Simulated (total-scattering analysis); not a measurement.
# Liquid Fe₅₂Co₄₈: G(r) peak by peak

400 atoms of liquid Fe₅₂Co₄₈ at 1470 K were simulated by classical molecular dynamics, 2NN MEAM potential (Wang, Kwon, Kim and Lee, npj Comput. Mater. 9, 60 (2023)). The density is 7.59 g/cm³. All curves are averages over 8.0 ps. How it was made: 400 atoms placed at random at 7.37 g/cm³, melted at 2440 K for 8 ps, cooled at 200 K/ps. Whether it lies above its melting point isn't tested.

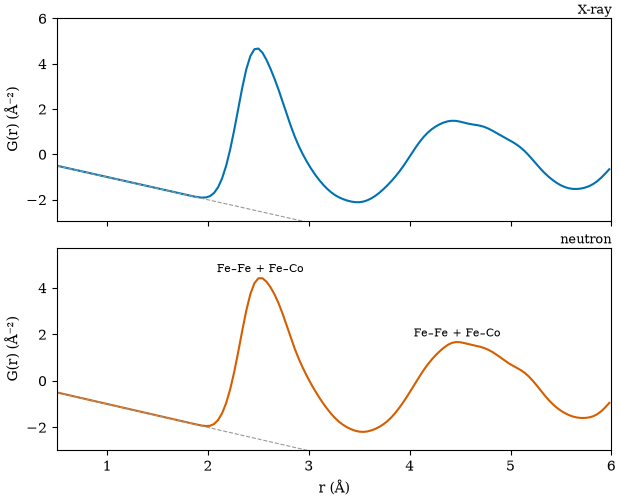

In the neutron curve the peak at 2.52 Å comes mainly from Fe–Fe and Fe–Co pairs together and that at 4.47 Å from Fe–Fe and Fe–Co pairs together. X-rays bring out Co–Co (23 % of their weight at Q = 0, 4 % for neutrons), neutrons Fe–Fe (65 % against 27 %). The dashed line is −4πρ₀r, with 0.0798 atoms per Å³; G(r) runs along it at small r, where there are no pairs. The curves include the broadening of a measurement up to Q = 30 Å⁻¹ with a Lorch window.

Cost of the run (LAMMPS, dynamics of 29927 steps in all, Fe21Co19, 400 atoms): 3.1 min of wall time on 1 thread of Intel Xeon 6975P-C (Granite Rapids), shared host.
